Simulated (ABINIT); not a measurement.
# AlN (P6_3mc): the gap against temperature, part 4 of 5

Wanted: the electron-phonon correction to the gap of AlN (P6_3mc).

ABINIT 10.8.3; DFT LDA, scalar-relativistic, plane waves, PseudoDojo norm-conserving pseudopotentials.

So far, highest frequency (cm⁻¹): step 8 (interpolated phonon bands) 920. The relaxed cell has a = 3.082, c = 4.934 Å (conventional setting).

The database entry behind the starting cell differs from later determinations by our own check (inner coordinate u about 0.002 short), so it need not match the best structure at ambient conditions.

### Step 10. Modes with the sum rule

anaddb reads the merged derivatives, imposes the acoustic sum rule and charge neutrality, and adds the LO-TO term along chosen directions.

Input file anaddb.abi:

```
ddb_filepath "gamma_DDB"
output_file "anaddb.abo"
outdata_prefix "anaddb"
asr 1
chneut 1
enunit 2
eivec 1
nph1l 1
qph1l 0.0 0.0 0.0 1.0
dieflag 1
nph2l 3
qph2l 
    1.0 0.0 0.0 0.0
    0.0 0.0 1.0 0.0
    1.0 1.0 1.0 0.0
```

Input file mrgddb.in:

```
gamma_DDB
merged
2
dfpt_gammao_DS2_DDB
gso_DDB
```

Command:

```console
$ mrgddb < mrgddb.in > mrgddb.log
$ OMP_NUM_THREADS=1 anaddb anaddb.abi > anaddb.log
```

Numbers of over 12 decimals in the logs are rounded to 6 here.

anaddb.abo, the main output file:

```text
[banners, grids, parts of the stress and lines that vanish by symmetry left out]
-outvars_anaddb: echo values of input variables ----------------------

 Flags :
[...]
Dielectric Tensor and Effective Charges
[...]
Effective charge tensors after
[...]
Phonon wavevector (reduced coordinates) :  0.00000  0.00000  0.00000
 Phonon energies in Hartree :
[...]
Phonon energies in meV     :
-  0.000000E+00  0.000000E+00  0.000000E+00  2.995051E+01  2.995051E+01
-  6.874798E+01  7.745497E+01  8.335054E+01  8.335054E+01  8.467284E+01
-  8.467284E+01  9.123682E+01
 Phonon frequencies in cm-1    :
-  0.000000E+00  0.000000E+00  0.000000E+00  2.415671E+02  2.415671E+02
-  5.544898E+02  6.247165E+02  6.722675E+02  6.722675E+02  6.829325E+02
-  6.829325E+02  7.358746E+02
 Phonon frequencies in Thz     :
-  0.000000E+00  0.000000E+00  0.000000E+00  7.242000E+00  7.242000E+00
-  1.662319E+01  1.872853E+01  2.015407E+01  2.015407E+01  2.047380E+01
-  2.047380E+01  2.206097E+01
 Phonon energies in Kelvin  :
-  0.000000E+00  0.000000E+00  0.000000E+00  3.475612E+02  3.475612E+02
-  7.977871E+02  8.988276E+02  9.672429E+02  9.672429E+02  9.825875E+02
-  9.825875E+02  1.058759E+03
[...]
-  1  0.00000000E+00  0.00000000E+00  2.58687299E-03
-     0.00000000E+00  0.00000000E+00  0.00000000E+00
-  2  0.00000000E+00  0.00000000E+00  2.58687299E-03
-     0.00000000E+00  0.00000000E+00  0.00000000E+00
-  3  0.00000000E+00  0.00000000E+00  2.58687302E-03
-     0.00000000E+00  0.00000000E+00  0.00000000E+00
-  4  0.00000000E+00  0.00000000E+00  2.58687302E-03
-     0.00000000E+00  0.00000000E+00  0.00000000E+00
[...]
-  1  3.57522604E-07 -2.58687296E-03  0.00000000E+00
-     0.00000000E+00  0.00000000E+00  0.00000000E+00
-  2  3.57522604E-07 -2.58687296E-03  0.00000000E+00
-     0.00000000E+00  0.00000000E+00  0.00000000E+00
-  3  3.57522609E-07 -2.58687300E-03  0.00000000E+00
-     0.00000000E+00  0.00000000E+00  0.00000000E+00
-  4  3.57522609E-07 -2.58687300E-03  0.00000000E+00
-     0.00000000E+00  0.00000000E+00  0.00000000E+00
[...]
-  1  2.58687297E-03  3.57522181E-07  0.00000000E+00
-     0.00000000E+00  0.00000000E+00  0.00000000E+00
-  2  2.58687297E-03  3.57522181E-07  0.00000000E+00
-     0.00000000E+00  0.00000000E+00  0.00000000E+00
-  3  2.58687301E-03  3.57522186E-07  0.00000000E+00
-     0.00000000E+00  0.00000000E+00  0.00000000E+00
-  4  2.58687301E-03  3.57522186E-07  0.00000000E+00
-     0.00000000E+00  0.00000000E+00  0.00000000E+00
[...]
-  1  7.47891751E-04  2.57850402E-03  0.00000000E+00
-     0.00000000E+00  0.00000000E+00  0.00000000E+00
-  2 -7.47891751E-04 -2.57850402E-03  0.00000000E+00
-     0.00000000E+00  0.00000000E+00  0.00000000E+00
[...]
-     1         -0.000000    -0.000000    -0.000000     0.000000
-     2         -0.000000     0.000000    -0.000000     0.000000
-     3         -0.000000    -0.000000     0.000000     0.000000
-     4         -0.000000     0.000000    -0.000000     0.000000
-     5          0.000000     0.000000    -0.000000     0.000000
[...]
-     8          0.000000     0.000000     0.000000     0.000000
[...]
-   1     Real    0.0000E+00  0.0000E+00  0.0000E+00  0.0000E+00  0.0000E+00  0.0000E+00  0.0000E+00
[...]
-   2     Real    0.0000E+00  0.0000E+00  0.0000E+00  0.0000E+00  0.0000E+00  0.0000E+00  0.0000E+00
[...]
-   3     Real    0.0000E+00  0.0000E+00  0.0000E+00  0.0000E+00  0.0000E+00  0.0000E+00  0.0000E+00
[...]
-   4     Real    0.0000E+00  0.0000E+00  0.0000E+00  0.0000E+00  0.0000E+00  0.0000E+00  0.0000E+00
[...]
-   5     Real    0.0000E+00  0.0000E+00  0.0000E+00  0.0000E+00  0.0000E+00  0.0000E+00  0.0000E+00
[...]
-   8     Real    0.0000E+00  0.0000E+00  0.0000E+00  0.0000E+00  0.0000E+00  0.0000E+00  0.0000E+00
[...]
-   9     Real    0.0000E+00  0.0000E+00  0.0000E+00  0.0000E+00  0.0000E+00  0.0000E+00  0.0000E+00
[...]
-  10     Real    5.9329E-05  6.8936E-04  0.0000E+00  2.0223E-04  0.0000E+00  0.0000E+00  7.4869E-04
[...]
-  11     Real    6.8936E-04  5.9329E-05  0.0000E+00 -2.0223E-04  0.0000E+00  0.0000E+00  7.4869E-04
[...]
Phonon at Gamma, with non-analyticity in the
[...]
Phonon energies in Hartree :
[...]
Phonon energies in meV     :
[...]
-  9.123682E+01  1.141023E+02
 Phonon frequencies in cm-1    :
[...]
-  7.358746E+02  9.202970E+02
 Phonon frequencies in Thz     :
[...]
-  2.206097E+01  2.758981E+01
 Phonon energies in Kelvin  :
[...]
-  1.058759E+03  1.324102E+03
[...]
Phonon at Gamma, with non-analyticity in the
[...]
Phonon energies in Hartree :
[...]
Phonon energies in meV     :
[...]
-  9.123682E+01  1.109564E+02
 Phonon frequencies in cm-1    :
[...]
-  7.358746E+02  8.949236E+02
 Phonon frequencies in Thz     :
[...]
-  2.206097E+01  2.682914E+01
 Phonon energies in Kelvin  :
[...]
-  1.058759E+03  1.287595E+03
[...]
-  4  2.56589880E-07  2.58687302E-03  0.00000000E+00
-     0.00000000E+00  0.00000000E+00  0.00000000E+00
[...]
-  1  2.58687298E-03 -2.56589901E-07  0.00000000E+00
-     0.00000000E+00  0.00000000E+00  0.00000000E+00
-  2  2.58687298E-03 -2.56589901E-07  0.00000000E+00
-     0.00000000E+00  0.00000000E+00  0.00000000E+00
-  3  2.58687302E-03 -2.56589905E-07  0.00000000E+00
-     0.00000000E+00  0.00000000E+00  0.00000000E+00
-  4  2.58687302E-03 -2.56589905E-07  0.00000000E+00
-     0.00000000E+00  0.00000000E+00  0.00000000E+00
[...]
-  1  7.47888876E-04  2.57850485E-03  0.00000000E+00
-     0.00000000E+00  0.00000000E+00  0.00000000E+00
[...]
Phonon at Gamma, with non-analyticity in the
[...]
Phonon energies in Hartree :
[...]
Phonon energies in meV     :
-  0.000000E+00  0.000000E+00  0.000000E+00  2.995051E+01  2.995051E+01
-  6.874798E+01  7.983120E+01  8.335054E+01  8.335054E+01  8.467284E+01
-  9.123682E+01  1.131581E+02
 Phonon frequencies in cm-1    :
-  0.000000E+00  0.000000E+00  0.000000E+00  2.415671E+02  2.415671E+02
-  5.544898E+02  6.438821E+02  6.722675E+02  6.722675E+02  6.829325E+02
-  7.358746E+02  9.126812E+02
 Phonon frequencies in Thz     :
-  0.000000E+00  0.000000E+00  0.000000E+00  7.242000E+00  7.242000E+00
-  1.662319E+01  1.930310E+01  2.015407E+01  2.015407E+01  2.047380E+01
-  2.206097E+01  2.736149E+01
 Phonon energies in Kelvin  :
-  0.000000E+00  0.000000E+00  0.000000E+00  3.475612E+02  3.475612E+02
-  7.977871E+02  9.264026E+02  9.672429E+02  9.672429E+02  9.825875E+02
-  1.058759E+03  1.313145E+03
[...]
-  3  3.57558558E-03 -1.04889917E-03  0.00000000E+00
-     0.00000000E+00  0.00000000E+00  0.00000000E+00
-  4 -3.57558558E-03  1.04889917E-03  0.00000000E+00
-     0.00000000E+00  0.00000000E+00  0.00000000E+00
[...]
Direction                     Dielectric constant
[...]
0.00000   0.00000   1.00000      9.37158557
   1.00000   1.00000   1.00000      8.38714714
-
```

Run time: 0.51 s. Hardware: 1 thread of Arm Neoverse V2, shared host.

Numbers from this step:

| Item | Value |
| --- | --- |
| mean static dielectric constant | 8.387 |
| highest mode moved by the LO-TO term | 920.3 cm⁻¹ |

No LO-TO term; unit eigenvectors of the mass-weighted matrix, from anaddb's displacements. The modes at Γ (shares of kinetic energy by element, %):

| mode | frequency (cm⁻¹) | Al % | N % |
| --- | --- | --- | --- |
| 1 | 0.0 | 66 | 34 |
| 2 | 0.0 | 66 | 34 |
| 3 | 0.0 | 66 | 34 |
| 4 | 241.6 | 71 | 29 |
| 5 | 241.6 | 71 | 29 |
| 6 | 554.5 | 100 | 0 |
| 7 | 624.7 | 34 | 66 |
| 8 | 672.3 | 29 | 71 |
| 9 | 672.3 | 29 | 71 |
| 10 | 682.9 | 34 | 66 |
| 11 | 682.9 | 34 | 66 |
| 12 | 735.9 | 0 | 100 |

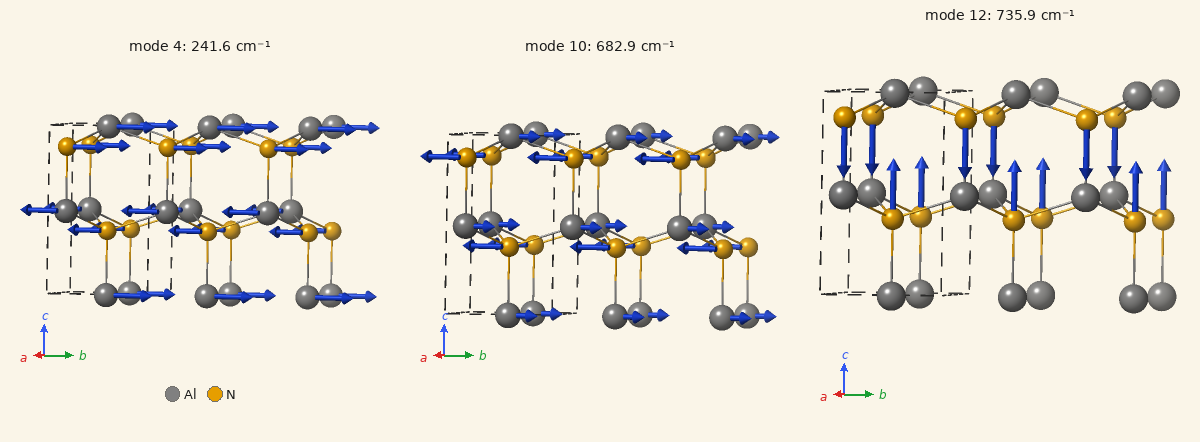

Displacement patterns of modes 4, 10 and 12 at Γ; arrows are exaggerated. 2×3×1 cells are drawn. Some periodic images of atoms are drawn too.

Static dielectric tensor (ions relaxed, fixed cell):

```
7.89 0.00 0.00
0.00 7.89 0.00
0.00 0.00 9.37
```

### Step 11. Levels on a dense mesh

The self-energy needs states at k+q for every q of the fine mesh, and a few empty bands; the higher ones come from a Sternheimer equation.

Input file nscf.abi:

```
# bands on a dense mesh
iscf -2
getden_filepath "gso_DEN"
tolwfr 1.0d-16
nbdbuf 2
prtwf 1

# basis, mesh and filling
ecut 36.0
ngkpt 16 16 8
nshiftk 1
shiftk 0.0 0.0 0.0
istwfk *1
occopt 1
nband 16
nstep 100
diemac 9.0
prtebands 0
prtgsr 0
useylm 1

# cell and atoms
acell 3*1.0 Angstrom
rprim 
    3.082212975 0.0 0.0
    -1.541106487 2.669274737 0.0
    0.0 0.0 4.933632388
ntypat 2
znucl 13 7
natom 4
typat 1 1 2 2
xred 
    1/3 2/3 -0.0009771657
    2/3 1/3 0.4990228343
    1/3 2/3 0.3809771657
    2/3 1/3 0.8809771657
pp_dirpath "./pseudo"
pseudos "Al.upf, N.upf"
```

Command:

```console
$ OMP_NUM_THREADS=1 mpirun -n 16 abinit nscf.abi > nscf.log
```

nscf.abo, the main output file:

```text
[banners, grids, parts of the stress and lines that vanish by symmetry left out]
- input  file    -> nscf.abi
- output file    -> nscf.abo
- root for input  files -> nscfi
[...]
Symmetries : space group P6_3 m c (#186); Bravais hP (primitive hexag.)
[...]
mpw =        2855          nfft =       55296          nkpt =         150
[...]
== DATASET  1 ==================================================================
[...]
cutoff_energies: {ecut:  36.0, pawecutdg:  -1.0, }
[...]
-outvars: echo values of variables after computation
            acell      1.8897261259E+00  1.8897261259E+00  1.8897261259E+00 Bohr
================================================================================
```

Run time: 11 s. Hardware: 16 MPI ranks; 2.8 min of CPU time.

(Part 4 of 5 ends here.)

[Host names and launcher messages were left out of these logs when they were recorded.]

[Logs are printed without paths, hosts, clocks, repeated set-up lines and the standing remarks that a program may print on its own settings, such as how far it seeks lower states.]

[Hosts, paths, dates, database ids (printed as entryN), source tags and the programs' standing remarks are cut or masked in the printed files.]
